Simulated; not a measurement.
# Where the states of Y₂In lie

Y₂In (space group P6₃/mmc, No. 194), with a = 5.370 Å and c = 6.790 Å. Calculated with the LDA functional (a plane-wave cutoff of 420 eV and 6 × 6 × 6 k-points); the density of states was taken on 12 × 12 × 8 k-points. Zero is the Fermi level.

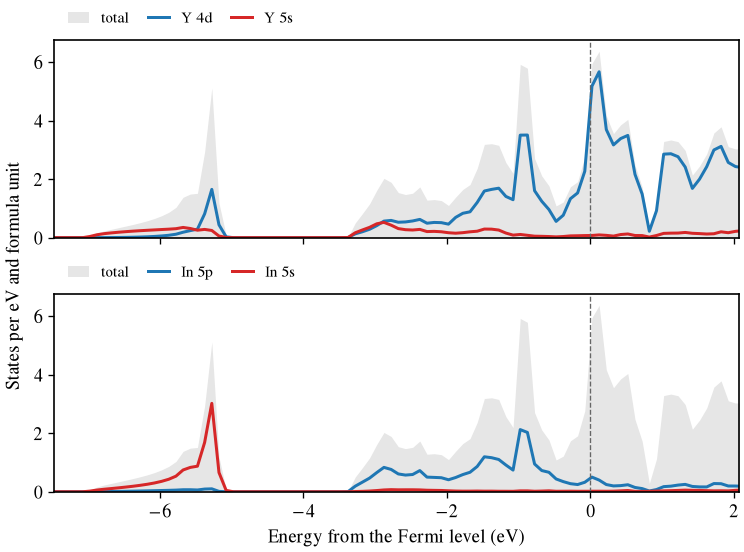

At the Fermi level the density of states is 4.9 states per eV and formula unit, mainly Y 4d (87 %). The Fermi level lies at a peak of the curve, which within 1.5 eV falls to 1.1 below and 0.28 above. In the bands from −3.3 to −0.1 eV the Y 4d states hold 1.7 electrons per atom, on average at −1.2 eV. The tallest filled peak in the plot stands near −1.0 eV and is a mix of Y 4d (59 %) and In 5p (35 %).

The run has no spin–orbit coupling, which matters for In.

Measured cost: 7.6 s on 4 threads of Intel Xeon 6975P-C (Granite Rapids), shared host (SCF, states at listed k-points, bands and DOS, LDA, Y2In, 6 atoms, k-mesh 6×6×6, cutoff 420 eV, dense mesh 12×12×8).
